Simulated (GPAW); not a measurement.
# Cost against accuracy in the optics of AgBr

Settings are changed, step by step, from a base run on AgBr. The cell comes from an older database entry, whose edges can differ from later determinations, mostly by under a per cent.

Method: DFT, PBE, plane-wave PAW (GPAW data sets), scalar-relativistic, RPA, optical limit, in GPAW 26.7.0.

The database entry behind the starting cell differs from later determinations by our own check (about 0.6 % short of the room-temperature cell), so it need not match the best structure at ambient conditions.

### 1. The structure

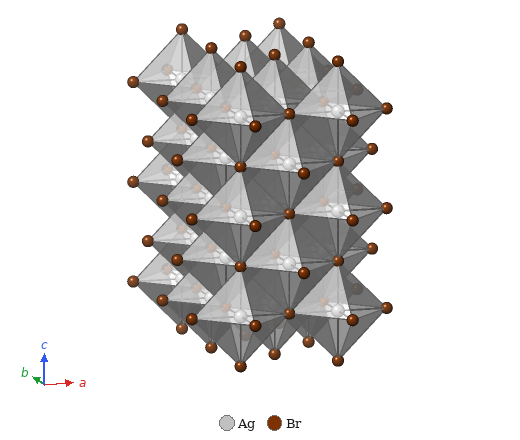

The cell as given, slightly off an axis (silver light grey, bromine brown). 1×2×2 cells are drawn. This picture shows the conventional cell, with its axes. Some periodic images of atoms are drawn too.

### 2. Ground state

The self-consistent density comes first; it also tells whether there is a gap, which decides the occupations and the need for a Drude term.

This step: DFT, PBE, plane-wave PAW (GPAW data sets), scalar-relativistic, ground state (GPAW 26.7.0).

File gs.py:

```python
from ase import Atoms
from ase.dft.bandgap import bandgap
from gpaw import GPAW, PW, FermiDirac

atoms = Atoms(['Ag', 'Br'],
              cell=[[0.000000000000, 2.870150000000, 2.870150000000],
                    [2.870150000000, 0.000000000000, 2.870150000000],
                    [2.870150000000, 2.870150000000, 0.000000000000]],
              scaled_positions=[[0.000000000000, 0.000000000000, 0.000000000000],
                                [0.500000000000, 0.500000000000, 0.500000000000]],
              pbc=[True, True, True])
atoms.calc = GPAW(mode=PW(500), xc='PBE', kpts={'size': (7, 7, 7), 'gamma': True},
                  occupations=FermiDirac(0.05), maxiter=150, txt='gs.txt')
print('energy (eV)', atoms.get_potential_energy())
print('Fermi level (eV)', atoms.calc.get_fermi_level())
print('valence electrons', atoms.calc.get_number_of_electrons())
print('gap (eV)', bandgap(atoms.calc, output=None)[0])
print('direct gap (eV)', bandgap(atoms.calc, direct=True, output=None)[0])
atoms.calc.write('gs.gpw')
```

The run is started by

```sh
OMP_NUM_THREADS=1 python gs.py
```

Numbers of over 12 decimals in the logs are rounded to 6 here.

Log:

```text
__  _  _
 | _ |_)|_||  |
 |__||  | ||/\| - 26.7.0

Versions:
  Python: 3.12.14
  ASE:    3.29.0
  Numpy:  2.5.5
  Scipy:  1.18.1
  Libxc:  7.0.0

Input parameters:
  mode=PW(ecut=500.0),
  kpts=MonkhorstPack(size=(7, 7, 7), gamma=True),
  maxiter=150,
  occupations=Occupations(name='fermi-dirac', width=0.05, fixmagmom=False),
  xc=XC(name='PBE')

Diagonalizing LCAO Hamiltonian
Converting LCAO to pw mode

[...]
|         14 |        14.096 |     0.000 |
|         15 |        14.096 |     0.000 |

Gap: 0.729 eV
Transition (v -> c):
  (s=0, k=19, n=11, [0.43, 0.43, 0.43]) -> (s=0, k=0, n=12, [0.00, 0.00, 0.00])
Direct/indirect transitions are different
Direct gap: 2.615 eV
Transition at: (s=0, k=0, n=11, [0.00, 0.00, 0.00])

--- standard output ---
energy (eV) -5.080713
Fermi level (eV) 4.552958
valence electrons 24.0
gap (eV) 0.729254
direct gap (eV) 2.615016
[key lines of the parts left out:]
Converged in 8 steps
Free energy:      -5.080723
dipole moment: (-17.528112, -17.528112, -17.528112)  # |e|*Ang
```

Elapsed: 6.3 s, on 1 thread of Arm Neoverse V2, shared host; peak memory 0.14 GiB.

Numbers from this step:

| Quantity | Value |
| --- | --- |
| energy | -5.081 eV |
| Fermi energy | 4.553 eV |
| gap on the k-mesh | 0.7293 eV |
| direct gap on the mesh | 2.615 eV |
| electrons | 24 |

There is a gap, 0.73 eV on this mesh (points off the mesh can give less), so no carriers' term is needed.

### 3. Bands for the response

At the fixed density, many empty bands are solved on the mesh of the response, since the spectrum sums over them.

This step: DFT, PBE, plane-wave PAW (GPAW data sets), scalar-relativistic, bands at fixed density (GPAW 26.7.0).

File nscf.py:

```python
from ase.dft.bandgap import bandgap
from gpaw import GPAW, FermiDirac

calc = GPAW('gs.gpw').fixed_density(kpts={'size': (10, 10, 10), 'gamma': True}, nbands=43, convergence={'bands': 37},
                                    occupations=FermiDirac(0.001), txt='nscf.txt')
print('gap (eV)', bandgap(calc, output=None)[0])
print('direct gap (eV)', bandgap(calc, direct=True, output=None)[0])
print('top band over the Fermi level (eV)', min(calc.get_eigenvalues(kpt=k)[36] for k in range(len(calc.get_ibz_k_points()))) - calc.get_fermi_level())
calc.write('full.gpw', mode='all')
```

The run is started by

```sh
OMP_NUM_THREADS=1 python nscf.py
```

Log:

```text
Diagonalizing LCAO Hamiltonian
Converting LCAO to pw mode
convergence criteria:
- Maximum integral of absolute [eigenst]ate change: 4e-08 eV^2 / valence electron
maximum number of iterations: 150

SCF iterations
|iter     |      energy | eigst |  dens |
|iter:   1||             | +3.43 |       |
|iter:   2||             | +1.93 |       |
|iter:   3||             | +0.85 |       |
[...]
|iter:  12||             | -6.67 |       |
|iter:  13||             | -7.30 |       |
|iter:  14||             | -7.86c|       |
SCF steps: 14
  __  _  _
 | _ |_)|_||  |
 |__||  | ||/\| - 26.7.0

Versions:
  Python: 3.12.14
  ASE:    3.29.0
  Numpy:  2.5.5
  Scipy:  1.18.1
  Libxc:  7.0.0

Input parameters:
  mode=PW(ecut=500.0),
  convergence={'bands': 37},
  gpts=array([21, 21, 21]),
  kpts=MonkhorstPack(size=(10, 10, 10), gamma=True),
  maxiter=150,
  nbands=43,
  occupations=Occupations(name='fermi-dirac', width=0.001, fixmagmom=False),
  parallel={},
  xc=XC(name='PBE')

--- standard output ---
gap (eV) 0.655294
direct gap (eV) 2.615016
top band over the Fermi level (eV) 31.971251
```

It took 50 s on 1 thread; peak memory 0.19 GiB.

Numbers from this step:

```
gap on the k-mesh : 0.6553 eV
```

### 4. Dielectric function, RPA

Transitions between filled and empty bands, summed over the zone, give the optical response, so mesh, band count and broadening shape it.

The induced potential is part of this response.

This step: DFT, PBE, plane-wave PAW (GPAW data sets), scalar-relativistic, RPA, optical limit (GPAW 26.7.0).

File df.py:

```python
from gpaw.response.df import DielectricFunction

df = DielectricFunction('full.gpw', frequencies={'type': 'nonlinear', 'domega0': 0.03, 'omega2': 8},
                        ecut=60,
                        eta=0.1,
                        nbands=37,
                        txt='df.txt')
for direction in ['x']:
    df.get_dielectric_function(xc='RPA', direction=direction, filename=f'df_{direction}.csv')
```

The run is started by

```sh
OMP_NUM_THREADS=1 python df.py
```

Log:

```text
Using integrator: PointIntegrator
NonLinearFrequencyDescriptor(from 0.000 to 92.916 eV, 534 points)
Nonperiodic BCs:  [False False False]
Using integrator: PointIntegrator
NonLinearFrequencyDescriptor(from 0.000 to 92.916 eV, 534 points)
Nonperiodic BCs:  [False False False]

Calculating chi0 body with:
    Ground state adapter containing:
    Number of spins: 1
    Number of kpoints: 1000
    Number of irreducible kpoints: 47
    Number of completely occupied states: 12
    Number of partially occupied states: 12

    Linear response parametrization:
    q_c: [0.0, 0.0, 0.0]
[...]
Calculating chi0 optical extensions with:
    Ground state adapter containing:
    Number of spins: 1
    Number of kpoints: 1000
    Number of irreducible kpoints: 47
    Number of completely occupied states: 12
    Number of partially occupied states: 12

    Linear response parametrization:
    Number of frequency points: 534
    Planewave cutoff: 60.0
    Number of bands: 37
    Number of planewaves: 59
    Broadening (eta): 0.1
Integrating chi0 head and wings.

Symmetries of q_c:
    Direct symmetries (Uq -> q): 48
    Indirect symmetries (TUq -> q): 0
In total 48 allowed symmetries.

47 groups of equivalent kpoints. 95.3% reduction.

Integral kind: spectral function wings
```

It took 8.7 s on 1 thread; peak memory 0.3 GiB.

This step gave:

```
electronic dielectric constant ε∞, mean over x, y and z (by symmetry where fewer were run) : 5.751
main peak of Im epsilon, first axis                                                        : 4.398 eV
```

The Im ε, E ∥ x has structure finer than the step of the table below, so its rows give means over 2 eV, whole bins alone (the curve runs from 0 to 21.9 eV). Peaks (eV: height): 4.4: 12.1, 7.9: 4.40.

Values under the direct gap are tails of Lorentzian lines. The Im ε, E ∥ x by photon energy; means over each step:

| photon energy (eV) | Im ε, E ∥ x |
| --- | --- |
| 2 | 0.512 |
| 4 | 6.78 |
| 6 | 4.15 |
| 8 | 3.54 |
| 10 | 2.69 |
| 12 | 1.89 |
| 14 | 0.930 |
| 16 | 0.776 |
| 18 | 0.646 |
| 20 | 0.741 |

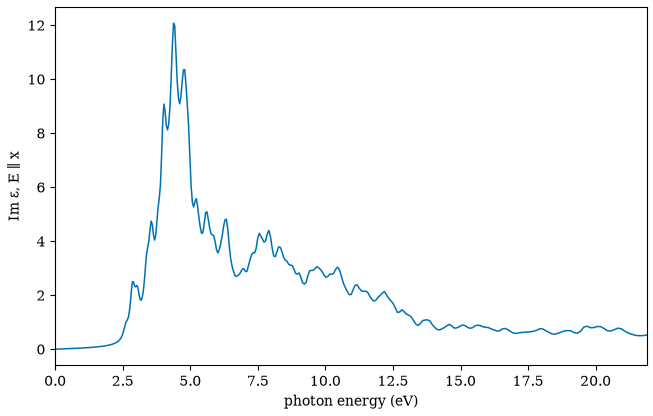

Im ε, E ∥ x against photon energy.

### 5. ALDA kernel

The adiabatic LDA kernel adds short-range exchange and correlation to the response; in crystals it binds no excitons.

This step: DFT, PBE, plane-wave PAW (GPAW data sets), scalar-relativistic, linear-response TDDFT with the ALDA kernel, optical limit (GPAW 26.7.0).

Changes to df.py since step 4:

```diff
@@ -8,2 +8,2 @@
 for direction in ['x']:
-    df.get_dielectric_function(xc='RPA', direction=direction, filename=f'df_{direction}.csv')
+    df.get_dielectric_function(xc='ALDA', direction=direction, filename=f'df_{direction}.csv')
```

The run is started by

```sh
OMP_NUM_THREADS=1 python df.py
```

Log:

```text
Using integrator: PointIntegrator
NonLinearFrequencyDescriptor(from 0.000 to 92.916 eV, 534 points)
Nonperiodic BCs:  [False False False]
Using integrator: PointIntegrator
NonLinearFrequencyDescriptor(from 0.000 to 92.916 eV, 534 points)
Nonperiodic BCs:  [False False False]

Calculating chi0 body with:
    Ground state adapter containing:
    Number of spins: 1
    Number of kpoints: 1000
    Number of irreducible kpoints: 47
    Number of completely occupied states: 12
    Number of partially occupied states: 12

    Linear response parametrization:
    q_c: [0.0, 0.0, 0.0]
[...]
Calculating chi0 optical extensions with:
    Ground state adapter containing:
    Number of spins: 1
    Number of kpoints: 1000
    Number of irreducible kpoints: 47
    Number of completely occupied states: 12
    Number of partially occupied states: 12

    Linear response parametrization:
    Number of frequency points: 534
    Planewave cutoff: 60.0
    Number of bands: 37
    Number of planewaves: 59
    Broadening (eta): 0.1
Integrating chi0 head and wings.

Symmetries of q_c:
    Direct symmetries (Uq -> q): 48
    Indirect symmetries (TUq -> q): 0
In total 48 allowed symmetries.

47 groups of equivalent kpoints. 95.3% reduction.

Integral kind: spectral function wings
```

Wall time 10 s (1 thread); peak memory 0.66 GiB.

This step gave:

| Quantity | Value |
| --- | --- |
| electronic dielectric constant ε∞, mean over x, y and z (by symmetry where fewer were run) | 5.895 |
| main peak of Im epsilon, first axis | 4.393 eV |

The Im ε has structure finer than the step of the table below, so its rows give means over 2 eV, whole bins alone (the curve runs from 0 to 21.9 eV). Peaks (eV: height): base run 4.4: 12.1, 7.9: 4.40; ALDA kernel 4.4: 12.4, 7.9: 4.53.

The runs together. Table of Im ε by photon energy; means over each step:

| photon energy (eV) | base run | ALDA kernel |
| --- | --- | --- |
| 2 | 0.512 | 0.540 |
| 4 | 6.78 | 6.98 |
| 6 | 4.15 | 4.18 |
| 8 | 3.54 | 3.68 |
| 10 | 2.69 | 2.94 |
| 12 | 1.89 | 1.91 |
| 14 | 0.930 | 0.932 |
| 16 | 0.776 | 0.809 |
| 18 | 0.646 | 0.698 |
| 20 | 0.741 | 0.747 |

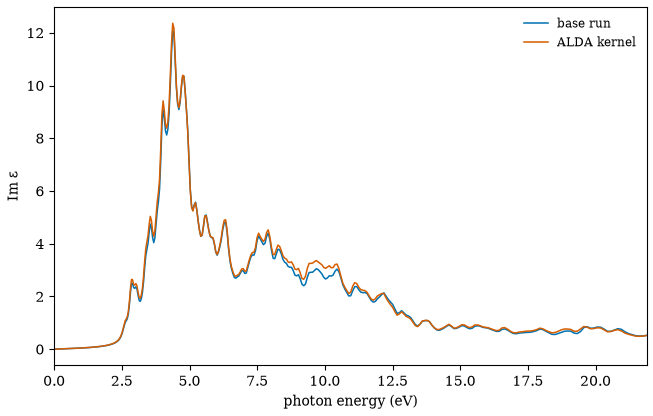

Im ε against photon energy.

ε∞ goes from 5.75 to 5.89 and the main peak hardly moves (4.398 to 4.393 eV), at about the same cost with the bands' step included (this step alone took 10 s, against 8.7 s).

### 6. Outcome

| Property | Result |
| --- | --- |
| electronic dielectric constant ε∞, mean over x, y and z (by symmetry where fewer were run) (RPA) | 5.75 |
| main peak of Im epsilon, first axis | 4.40 eV |

ε∞ moves in “ALDA kernel” (+3 %). On the mesh the gap is 0.66 eV and the least direct gap 2.62 eV, so on this mesh the band edges lie at different points. In the base spectrum excitons and phonon-assisted transitions are missing; PBE gaps are as a rule too small, which pulls the onset down and ε∞ up. The sum runs over mesh points, so small or evenly spaced maxima can still be ripples of the mesh. In this version of GPAW the matrix elements of the optical limit are incomplete, which can lower ε − 1 by up to a tenth where first-row anions or d states rule, and shift it by more in d metals.

[Machine, clock and banner lines and Python warnings are left out of the logs.]

[Logs are printed without paths, hosts, clocks, repeated set-up lines and the standing remarks that a program may print on its own settings, such as how far it seeks lower states.]

[Hosts, paths, dates, database ids (printed as entryN), source tags and the programs' standing remarks are cut or masked in the printed files.]
